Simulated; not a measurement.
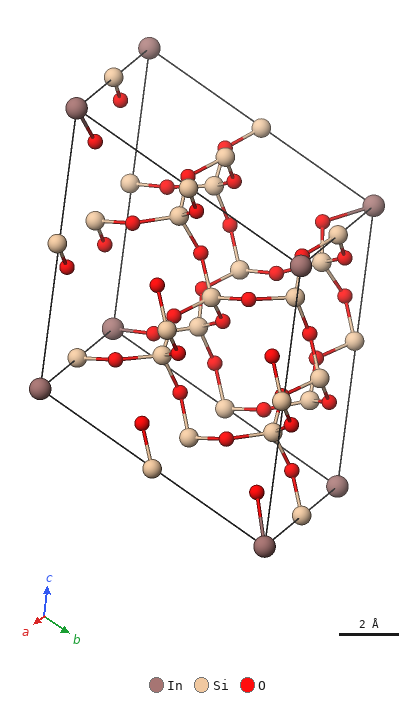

Figure 1. The structure as given in the input (ball-and-stick view of the cell of the calculation, seen slightly off an axis). An atom can appear more than once, as a periodic image. Near neighbours in the periodic cell (some may lie outside the picture): In has 4 O at 2.03 Å; Si has 4 O at 1.62 to 1.64 Å; O has 2 Si at 1.62 to 1.64 Å; O has 1 In at 2.03 Å and 1 Si at 1.62 Å.

**Run report: InSi₁₅O₃₂, single-point calculation (part 1 of 2)**

The run: single-point calculation of InSi₁₅O₃₂ (defect cell, 48 atoms in the cell). Method and program: DFT PBE, scalar-relativistic, plane waves, PAW, spin-polarised.

The structure derives from an entry of the Crystallography Open Database.

Input file:
```yaml
crystal:
  lattice:
    - [9.4962, 0.0, 0.0]
    - [0.0, 9.4962, 0.0]
    - [-4.7481, -4.7481, 7.488]
  atoms:
    - { symbol: In, position: [0.0003012399, -0.0003837608, -8.51914e-05], spin: 0.01 }
    - { symbol: Si, position: [0.0028307957, -0.0067099018, 0.514790686] }
    - { symbol: Si, position: [0.4794815974, -0.0026668806, 0.4864107554] }
    - { symbol: Si, position: [0.5031152914, 0.0025682866, 0.0055637889] }
    - { symbol: Si, position: [0.006459524, 0.488009828, 0.4853694716] }
    - { symbol: Si, position: [-0.0034040557, 0.4979681259, -0.0055611133] }
    - { symbol: Si, position: [0.4997189217, 0.5001513409, -1.33218e-05] }
    - { symbol: Si, position: [0.510881611, 0.5199473594, 0.5132886448] }
    - { symbol: Si, position: [0.1465620537, 0.3865793147, 0.2553073947] }
    - { symbol: Si, position: [0.1263630629, 0.3705117038, 0.744893752] }
    - { symbol: Si, position: [0.6177171111, 0.3742108098, 0.7445530458] }
    - { symbol: Si, position: [0.6293723649, 0.3816158091, 0.2548791923] }
    - { symbol: Si, position: [0.1307387549, 0.8521622644, 0.7439184192] }
    - { symbol: Si, position: [0.1090384817, 0.8702307891, 0.2568966902] }
    - { symbol: Si, position: [0.6257992251, 0.8735104387, 0.255599887] }
    - { symbol: Si, position: [0.6134235996, 0.8903619733, 0.7437383145] }
    - { symbol: O, position: [0.3254277707, 0.5305298846, 0.3942017693], spin: 0.02 }
    - { symbol: O, position: [0.3124730696, 0.4992858061, 0.8727065238] }
    - { symbol: O, position: [0.8078165743, 0.4926162972, 0.8689164797] }
    - { symbol: O, position: [0.8201075794, 0.4965202331, 0.3674618422] }
    - { symbol: O, position: [0.3118552698, 0.9917052848, 0.8765728234], spin: 0.03 }
    - { symbol: O, position: [0.29200016, 0.9990345953, 0.3620228733], spin: 0.01 }
    - { symbol: O, position: [0.8156167274, 0.995558588, 0.3917085629] }
    - { symbol: O, position: [0.7839914788, 1.035996574, 0.8551326597], spin: 0.13 }
    - { symbol: O, position: [0.1803582187, 0.2162132473, 0.1427960912], spin: 0.13 }
    - { symbol: O, position: [0.1292568485, 0.17976057, 0.6334657833] }
    - { symbol: O, position: [0.6050931467, 0.1844876008, 0.6096846475] }
    - { symbol: O, position: [0.6229206664, 0.1913900722, 0.1303562566] }
    - { symbol: O, position: [0.1359606251, 0.6736204065, 0.6047820077], spin: 0.02 }
    - { symbol: O, position: [0.1150018941, 0.6890804974, 0.1231711571], spin: 0.03 }
    - { symbol: O, position: [0.6263322702, 0.6873212394, 0.1274337878] }
    - { symbol: O, position: [0.6370580084, 0.7074608778, 0.6383566367], spin: 0.01 }
    - { symbol: O, position: [0.0691211559, 0.362124483, 0.360391632], spin: 0.01 }
    - { symbol: O, position: [0.0597716833, 0.3777207078, 0.8689569558] }
    - { symbol: O, position: [0.5592034133, 0.3735230793, 0.8722956383] }
    - { symbol: O, position: [0.5752186297, 0.3946708381, 0.3903748766] }
    - { symbol: O, position: [0.072605346, 0.8183179258, 0.856259608], spin: 0.13 }
    - { symbol: O, position: [0.0695207942, 0.864307435, 0.3956678484], spin: 0.02 }
    - { symbol: O, position: [0.5471875645, 0.8708214155, 0.3676736557] }
    - { symbol: O, position: [0.56561641, 0.8839499436, 0.8770381966], spin: 0.03 }
    - { symbol: O, position: [0.0070453984, 0.4356083516, 0.1232416989], spin: 0.03 }
    - { symbol: O, position: [0.004161594, 0.4235825217, 0.6082148664] }
    - { symbol: O, position: [0.502357014, 0.4515907209, 0.6312548042] }
    - { symbol: O, position: [0.5008308728, 0.4403935451, 0.1274973686] }
    - { symbol: O, position: [0.0014399917, 0.9299640842, 0.6391334084], spin: 0.01 }
    - { symbol: O, position: [-0.0365041773, 0.929533997, 0.1455202262], spin: 0.13 }
    - { symbol: O, position: [0.5086426992, 0.9401479543, 0.1317203861] }
    - { symbol: O, position: [0.4691303893, 0.9304447512, 0.6052092004], spin: 0.02 }
magnetization:
  spin_polarized: true
basis:
  ecutwfc: 420
  fft_grid_basis: typed
kpoints:
  mp_grid: { grid: [2, 2, 2] }
hamiltonian:
  xc: pbe
  pseudopotentials: { kind: paw }
scf:
  occupations: { method: gaussian, width: 0.05 }
  n_extra_bands: 18
output:
  forces: true
  stress: false
  eigenvalues: true
  bader: false
  write_density: false
  volumetric_format: npy
  populations: true
  band_densities:
    - { e_range: [-0.25, 0.25] }
    - { e_range: [-1.2, 0.0] }
    - { e_range: [0.0, 1.2] }
    - { e_range: [-3.78, -3.31] }
    - { e_range: [4.95, 5.52] }
    - { e_range: [6.47, 7.01] }
  dos:
    e_range: [-30, 8]
    de: 0.02
    method: { smearing: { sigma: 0.03, scheme: gaussian } }
    projected: { site_lists: { In: [In], O: [O], Si: [Si] } }
checkpoint:
  read: start.run
  write: ck
  compress: false
  write_wavefunctions: false
  write_every: 100000
```

Run on 4 threads of Arm Neoverse V1, 24 GiB of memory available, shared host.

Command:
```bash
dft run input.yaml --threads 4 --pin off --max-ram 10240MiB --backend cpu --events-out ev --progress --plain --runs-dir out
```

Output:
```
Warning: the band count 151 (scf.n_extra_bands) hosts the net moment |M| = 0.7700 μB (N_el = 265) but caps the reachable moment at 2·n_bands − N_el = 37.0000 μB, below the 181 bands that the automatic rule leaves for it — a moment growing past the seed, or the majority channel's smearing tail, pins there with fewer empty majority states than that count leaves; raise or omit scf.n_extra_bands unless the cap is intended
Warning: checkpoint.read: spin seed differs: saved a747df7208d0…, current a3effb467feb…; the loaded state replaces the seed-built initial guess (but the starting_ns of a DFT+U solve that opens without the state's occupation matrices), so the run may converge into the producing seed's basin, or, where the symmetry group that follows from this deck's starting moments and starting_ns does not hold the saved magnetisation, lose that magnetisation at its first build. Where atoms have moved since the state was saved, this difference can also decide whether moments are moved with them. A self-consistent run of this deck without the state starts from its starting moments and, under a DFT+U term, its starting_ns
scf.n_extra_bands = 18 over 133 filled bands (N_el = 265.0): the run solves 151 bands
Engine: dft, aarch64-unknown-linux-gnu
Pseudopotentials: kind: paw
Pseudopotential: In, paw, valence charge 13, recommended cutoff 420 eV (normal), In.paw
Pseudopotential: Si, paw, valence charge 4, recommended cutoff 420 eV (normal), Si.paw
Pseudopotential: O, paw, valence charge 6, recommended cutoff 420 eV (normal), O.paw
Functional definition: PBE
  parameter kappa = 0.804
  parameter beta = 0.06672455060314922
  exchange = pbe_x(kappa = kappa, mu = beta*pi^2/3)
  correlation = pbe_c(beta = beta)
Crystal: 48 atoms, lattice volume = 675.251 Å³
Basis set: ecut = 420 eV, 13185 PW (Γ), exchange–correlation on 128×128×144 points (8 copies of the dense FFT grid, shifted against one another)
Bands: 151, of which v1, the nominal top of the filled ones, is band 133 counted from 1 (132 counted from 0)
Symmetry: 1 space group operations
Space group: P1 (ITA 1), of the structure as read, at distance tolerance 8.8e-5 Å
Magnetic group: BNS 1.1 (UNI 1), of the structure as read, at distance tolerance 8.8e-5 Å
k-points: 8
Non-local potential: In, projectors of the file, l = 0: 2, l = 1: 2, l = 2: 2, l = 3: 2
Non-local potential: Si, projectors of the file, l = 0: 2, l = 1: 2, l = 2: 2
Non-local potential: O, projectors of the file, l = 0: 2, l = 1: 2, l = 2: 1
PAW form: soft (Blöchl's): semilocal exchange-correlation on the pseudo side does not see the compensation charge
PAW one-centre angular grid: In, 590 points (default); XC on 64 Gauss nodes
PAW one-centre angular grid: Si, 110 points (default); XC on 64 Gauss nodes
PAW one-centre angular grid: O, 110 points (default); XC on 64 Gauss nodes
Initial density: read from a saved state, or passed on in memory by an earlier SCF of this step, an earlier step, the calling program or the single point that the run made first
Stability of the state it starts from, as read at its close in the collinear treatment: not read negative (Ritz values of 1 − χ₀K, real part plus size of imaginary part, from 0.83 to 1.1, by its mixing steps under no symmetry); its run was given moments
Starting moments: Σ|m| = 0.77 μB on 17 of 48 sites; this step starts from the density that it was given
Initial wavefunctions: pseudopotential atomic-orbital guess
Functional: x = pbe(κ = 0.804, μ = 0.2195149727645171), c = pbe(β = 0.06672455060314922)
iter 1 solved again at ethr=7.29e-8 eV; its pass at ethr=3.10e-3 eV (dr2=1.93e-4 eV) is discarded
SCF iter   1: F=—  HF=-33339.556728 eV  |F-HF|=—  |Δ(HF+E_count)|=         —  Δρ=3.98e-7 (↑2.19e-7 ↓3.98e-7)  dr2=2.08e-9  dr2_m=2.20e-10  M=1.000 μB ∫|m|=1.093 μB  β_m=0.30  ethr=7.29e-8  ⟨swp⟩=4.3  Hψ=20738  notcnv=0
eigensolver tolerance schedule: the retry pair's looser diagonalisation over-reported the residual by 93107.39 of it (diagonalisation noise at an unbounded share of the residual, at the tolerance the schedule requests for it); recorded, not acted on — ethr = c·dr2/N_el stays at c = 1.0e-1
preconditioner: auto → Resta (q_TF=auto, 2.334 Å⁻¹)  ε∞=3.4  [insulator: Δε(μ)=0.064 eV  Ē_g=15.100 eV  σ=0.050 eV  W_gap=0.52  n_scr=144 (ndim 8)  ℏωp=23.3 eV  f_vac=0.190  D(μ)=8.39/eV (n_scr^D=34)  ε∞_Penn≈3.4]
spin=Collinear: Resta preconditioning applied to the charge; magnetization (m = ρ↑ − ρ↓) channel mixes plain (no charge-response kernel on spin).
SCF iter   2: F=—  HF=-33339.557359 eV  |F-HF|=—  |Δ(HF+E_count)|=   6.31e-4  Δρ=8.91e-7 (↑1.38e-7 ↓8.91e-7)  dr2=8.13e-9  dr2_m=1.08e-9  M=1.000 μB ∫|m|=1.093 μB  β_m=0.30  ethr=1.00e-12  ⟨swp⟩=12.1  Hψ=11062  notcnv=0
SCF iter   3: F=-33339.557359 eV  HF=-33339.557359 eV  |F-HF|=2.98e-10  |Δ(HF+E_count)|=  2.26e-10  Δρ=2.75e-7 (↑1.03e-7 ↓2.75e-7)  dr2=7.99e-10  dr2_m=1.26e-10  M=1.000 μB ∫|m|=1.093 μB  ethr=1.00e-12  ⟨swp⟩=2.0  Hψ=4018  notcnv=0
SCF 1 converged in 3 iterations: F = -33339.557359 eV  dr2 = 7.99e-10
  greatest PAW one-centre occupation: 0.987 electrons in one spin orbital (limit 2), on the In atom at site 0 (counted from 0), in its partial waves of l = 2
SCF converged after 3 iterations
Magnetization: 1.0000 μB (133.0000 up, 132.0000 down)
Absolute magnetization: 1.0931 μB (∫|ρ↑−ρ↓|, with the PAW one-centre terms)
Spin contamination: 0.0017 ħ² per cell (⟨S²⟩ above its minimum at these occupations)
Per-site moments (μB) at R_I (Å): [(0.013748883329500857, 0.836127319970876), (3.658387540998215e-5, 0.6703389492721687), (3.800307034696083e-5, 0.6704695580194351), (-0.00015861040137244881, 0.6665870039315019), (3.245702949001608e-5, 0.6703043830598451), (-0.0001587776475154901, 0.6665229783160702), (-2.1130246733674378e-6, 0.6703887428092957), (3.343127379320315e-5, 0.6704069086486683), (-0.0009536593449169238, 0.6670884115002709), (-7.832702891939006e-6, 0.668445370463504), (-7.1665151578022915e-6, 0.6686869146348587), (-7.418311450277234e-6, 0.6685745269128383), (-0.0009517847158747736, 0.6672470301037104), (-0.0009460541843747404, 0.6671844903258124), (-7.286167994739755e-6, 0.6684832068477665), (-0.0009501710980563838, 0.6670654352338513), (0.018564198717489894, 0.6730056639424642), (0.00024251186106516638, 0.6704209914999744), (0.0018973283633598927, 0.6667614730020346), (0.0009063259611524747, 0.6715602205461716), (0.030262282141217314, 0.6704125857751266), (0.006656654550762674, 0.6716553988641534), (0.0021986085086914955, 0.6700592622197435), (0.12712940761746439, 0.6670654352338513), (0.12671907729787218, 0.6670884115002709), (0.0009254166170659002, 0.6715421611040256), (0.0022096001485746235, 0.6701530785553363), (0.0019193561770987724, 0.666637281569335), (0.01761578750978596, 0.6728629807418687), (0.03024965662403996, 0.6703869961698715), (0.0002403875643149865, 0.6704385913277562), (0.006593223612930591, 0.671611347278689), (0.006433503256279163, 0.6715829579501464), (0.0019274566453129068, 0.6665229783160702), (0.00024162155088427903, 0.6703989396076443), (0.0022220800836589244, 0.670130005123083), (0.1263033851986681, 0.6672470301037104), (0.017234911936306357, 0.672856486646752), (0.0009395455445902415, 0.6715285150739226), (0.029737161749304176, 0.6704516099249568), (0.029709626217502644, 0.6704510329475138), (0.0022228736152676803, 0.6700212907451518), (0.0009339266419688908, 0.6715671640981972), (0.0002418881525045868, 0.6703887428092957), (0.0065545320107192545, 0.6716916634316875), (0.126465876541793, 0.6671844903258124), (0.0018971577043853426, 0.6665870039315019), (0.018185655845423813, 0.6730052579895867)]
Free energy (F): -33339.557359 eV
Harris-Foulkes:  -33339.557359 eV  (|F-HF|=2.98e-10)
Internal energy: -33339.546866 eV  (E = F + TS)
E sigma→0 (E₀):  -33339.552113 eV
Entropy (-TS):   -0.010493 eV (-0.219 meV/atom)
Fermi energy:    1.711572 eV
--- Per-component energies (eV) ---
  E_band       = -1373.642612
  E_kinetic    = 6620.395173
  E_local      = -18588.962301  (includes V_loc(G=0)·N_el)
  E_nonlocal   = 2270.290932
  E_hartree    = 6845.477880
  E_xc         = -3423.909904
  E_vxc        = -3840.041707  (∫ρ·V_xc dr)
  E_paw        = -16940.376627  (= ΣΔE_a)
  E_vpaw       = -1526.362133  (= ΣTr[D̂ρ^β])
  E_aug_tail   = 0.082209  (compensation charges beyond the density's cutoff)
  E_ewald      = -10122.544227
  E_smearing   = -0.010493  (= −TS)
  E_closure    = -0.000000  (closes the sum)
  Σ components = -33339.557359   (vs F -33339.557359, Δ=0.00e0)
```

The run behind this (48 atoms in its input, 3 SCF iterations) took 57 s on 4 threads of Arm Neoverse V1. The machine was shared, so the time is rough. The program was a development build.
